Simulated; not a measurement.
# CH₆FPSi: one molecule under many settings, part 2 of 2

Gaussian basis; the settings change from run to run.

## (9) r2SCAN0/ANO-RCC-VTZP

This run has D4 dispersion.

Contents of in.yaml:

```yaml
crystal:
  periodic: [false, false, false]
  atoms:
    - {symbol: C, position_ang: [0.050416, 1.335217, 0.093188]}
    - {symbol: Si, position_ang: [-0.313299, -0.390799, 0.671220]}
    - {symbol: F, position_ang: [0.460167, -0.621425, 2.060367]}
    - {symbol: P, position_ang: [0.328134, -2.033406, -0.725855]}
    - {symbol: H, position_ang: [-0.481058, 1.542046, -0.839151]}
    - {symbol: H, position_ang: [-0.270175, 2.065896, 0.840370]}
    - {symbol: H, position_ang: [1.119366, 1.470070, -0.086244]}
    - {symbol: H, position_ang: [-1.765125, -0.571251, 0.936387]}
    - {symbol: H, position_ang: [-0.513006, -1.524587, -1.754727]}
    - {symbol: H, position_ang: [1.467680, -1.322961, -1.192755]}
basis:
  gaussian: {orbitals: ANO-RCC-VTZP}
hamiltonian: {xc: {name: r2SCAN0}, dispersion: d4}
output: {forces: true}
```

Command:

```console
$ dft run in.yaml --threads 2 --pin off --events-out ev --progress --plain --max-ram 4352MiB
```

Standard output:

```text
Functional definition: r2SCAN0
  name "r2SCAN0"
  cite "Bursch, Neugebauer, Ehlert & Grimme, J. Chem. Phys. 156, 134105 (2022) doi:10.1063/5.0086040"
  cite "Furness, Kaplan, Ning, Perdew & Sun, J. Phys. Chem. Lett. 11, 8208 (2020) doi:10.1021/acs.jpclett.0c02405"
  cite "Furness, Kaplan, Ning, Perdew & Sun, J. Phys. Chem. Lett. 11, 9248 (2020) doi:10.1021/acs.jpclett.0c03077"
  parent r2scan
  parameter a = 0.25
  parameter k0 = 0.174
  parameter k1 = 0.065
  parameter a1 = 4.9479
  exchange = (1 - a)*r2scan_x(k0 = k0, k1 = k1, a1 = a1) + a*exact_x
  correlation = r2scan_c
1509 factors; their error is unknown
mean field evaluation 1: about -21054.9341 eV, gradient 5.3e1 eV
mean field evaluation 2: about -21053.8590 eV, gradient 5.7e1 eV
mean field evaluation 4: about -21060.5139 eV, gradient 2.4e0 eV
mean field evaluation 8: about -21060.5240 eV, gradient 2.9e-2 eV
mean field evaluation 16: about -21060.6768 eV, gradient 2.3e-5 eV
mean field -21060.67682910 eV, -773.9655980298 hartree, gradient 2.3e-5 eV, S^2 0.000000; 0 other end points of the search recorded, 0 dependent functions left out
the calculation of the forces begins
reference -21060.67684523 eV, -773.9655986226 hartree; 25, 25 occupied and 187, 187 virtual orbitals, 1509 factors
Total energy: -21060.73704240 eV, -773.9678108279 hartree
Relativity: scalar
Atom 0 at     0.050416     1.335217     0.093188 Å, force     0.016532     0.060738    -0.017363 eV/Å
Atom 1 at    -0.313299    -0.390799     0.671220 Å, force    -0.052117     0.029276     0.029898 eV/Å
Atom 2 at     0.460167    -0.621425     2.060367 Å, force    -0.054388     0.024669    -0.110845 eV/Å
Atom 3 at     0.328134    -2.033406    -0.725855 Å, force     0.013224     0.145640    -0.083770 eV/Å
Atom 4 at    -0.481058     1.542046    -0.839151 Å, force     0.094871    -0.031019     0.161401 eV/Å
Atom 5 at    -0.270175     2.065896     0.840370 Å, force     0.056338    -0.124712    -0.127919 eV/Å
Atom 6 at     1.119366     1.470070    -0.086244 Å, force    -0.182671    -0.020775     0.030923 eV/Å
Atom 7 at    -1.765125    -0.571251     0.936387 Å, force     0.132625     0.016039    -0.013195 eV/Å
Atom 8 at    -0.513006    -1.524587    -1.754727 Å, force     0.078279    -0.040753     0.091108 eV/Å
Atom 9 at     1.467680    -1.322961    -1.192755 Å, force    -0.102691    -0.059103     0.039761 eV/Å
Dipole moment:    -0.079297     0.327155    -0.317504 e Å
```

Wall time 20 s (2 threads of Arm Neoverse V1, shared host); peak memory 0.76 GiB.

Largest force 0.190 eV/Å, dipole 2.22 D.

## (10) BLYP/aug-pcseg-2

in.yaml, as its differences from that of step 9:

```diff
@@ -14,4 +14,4 @@
 basis:
-  gaussian: {orbitals: ANO-RCC-VTZP}
-hamiltonian: {xc: {name: r2SCAN0}, dispersion: d4}
+  gaussian: {orbitals: aug-pcseg-2}
+hamiltonian: {xc: {name: BLYP}}
 output: {forces: true}
```

Launched as before.

Standard output:

```text
Functional definition: BLYP
  name "BLYP"
  cite "Becke, Phys. Rev. A 38, 3098 (1988) doi:10.1103/PhysRevA.38.3098"
  cite "Lee, Yang & Parr, Phys. Rev. B 37, 785 (1988) doi:10.1103/PhysRevB.37.785"
  parameter beta = 0.0042
  parameter a = 0.04918
  parameter b = 0.132
  parameter c = 0.2533
  parameter d = 0.349
  exchange = b88_x(beta = beta)
  correlation = lyp_c(a = a, b = b, c = c, d = d)
1424 factors; their error is unknown
mean field evaluation 1: about -21009.5285 eV, gradient 7.6e1 eV
mean field evaluation 2: about -20988.6699 eV, gradient 1.1e2 eV
mean field evaluation 4: about -21021.6239 eV, gradient 1.3e1 eV
mean field evaluation 8: about -21021.9253 eV, gradient 1.9e-1 eV
mean field evaluation 16: about -21021.8857 eV, gradient 3.3e-4 eV
mean field -21021.88572309 eV, -772.5400511775 hartree, gradient 6.2e-5 eV, S^2 0.000000; 0 other end points of the search recorded, 0 dependent functions left out
the calculation of the forces begins
reference -21021.88617441 eV, -772.5400677633 hartree; 25, 25 occupied and 305, 305 virtual orbitals, 1424 factors
Total energy: -21021.88617441 eV, -772.5400677633 hartree
Atom 0 at     0.050416     1.335217     0.093188 Å, force     0.012645     0.176170    -0.036417 eV/Å
Atom 1 at    -0.313299    -0.390799     0.671220 Å, force    -0.469018     0.062071    -0.345980 eV/Å
Atom 2 at     0.460167    -0.621425     2.060367 Å, force     0.374048    -0.124491     0.709135 eV/Å
Atom 3 at     0.328134    -2.033406    -0.725855 Å, force     0.063547    -0.441160    -0.069557 eV/Å
Atom 4 at    -0.481058     1.542046    -0.839151 Å, force    -0.060810     0.061383    -0.123587 eV/Å
Atom 5 at    -0.270175     2.065896     0.840370 Å, force    -0.036568     0.130843     0.088575 eV/Å
Atom 6 at     1.119366     1.470070    -0.086244 Å, force     0.140059     0.047714    -0.030939 eV/Å
Atom 7 at    -1.765125    -0.571251     0.936387 Å, force    -0.080034    -0.008074     0.026465 eV/Å
Atom 8 at    -0.513006    -1.524587    -1.754727 Å, force    -0.089933     0.033173    -0.142906 eV/Å
Atom 9 at     1.467680    -1.322961    -1.192755 Å, force     0.146063     0.062370    -0.074787 eV/Å
Dipole moment:    -0.072890     0.302548    -0.289329 e Å
```

Wall time 9.5 s (2 threads of Arm Neoverse V1, shared host); peak memory 0.52 GiB.

Largest force 0.811 eV/Å, dipole 2.04 D.

## (11) All runs side by side

```
                level  charge  multiplicity  geometry  functions  energy (eV)     time
    CCSD(T)/def2-SVPD       0             1   relaxed        139   -20978.094  4.6 min
  LC-wPBE/aug-cc-pVDZ       0             1    shaken        154   -21012.033    5.5 s
  r2SCAN0/aug-cc-pVDZ       0             1   relaxed        154   -21016.679    6.5 s
     r2SCAN50/pcseg-2       0             1   relaxed        212   -21018.191    6.5 s
B2GP-PLYP/aug-cc-pVTZ       0             1   relaxed        330   -21010.632     17 s
        MP2/6-31++G**       0             1   relaxed        120   -20981.673    3.8 s
       RPBE/def2-TZVP       0             1    shaken        172   -21013.528    1.9 s
 r2SCAN0/ANO-RCC-VTZP       0             1   relaxed        212   -21060.737     20 s
     BLYP/aug-pcseg-2       0             1   relaxed        330   -21021.886    9.5 s
```

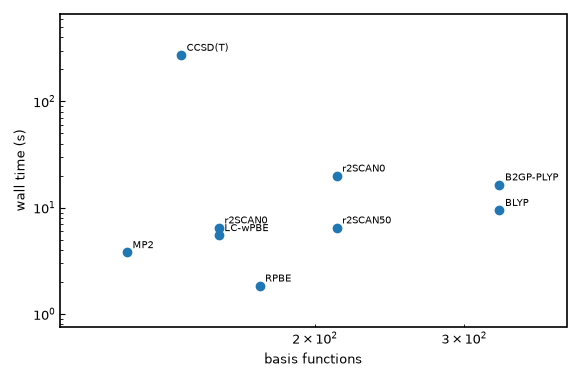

Wall time against the number of basis functions (shared host).

## (12) What came out

What follows sums up all 2 parts.

| quantity | value |
| --- | --- |
| runs | 9 |
| quickest | RPBE/def2-TZVP, 1.9 s |
| slowest | CCSD(T)/def2-SVPD, 4.6 min |
| spread of total energies, same state and geometry | 82.6 eV |
| dipole, same state and geometry | 2.04 to 2.22 D |

Run time spans a factor of 148, from RPBE/def2-TZVP to CCSD(T)/def2-SVPD. The jobs differ in tasks and options as well as level. The totals spread over 83 eV; they can't be compared across methods or bases. Some of these runs are scalar-relativistic and others not, which shifts the totals of all-electron atoms past neon by eV; core potentials, where a basis has them, take the core out of the total altogether. At the PBE0-D4/def2-TZVP geometry and in the same state, runs without warnings or point charges leave forces up to 0.81 eV/Å (BLYP/aug-pcseg-2), against 39.1 eV/Å where the atoms were moved.
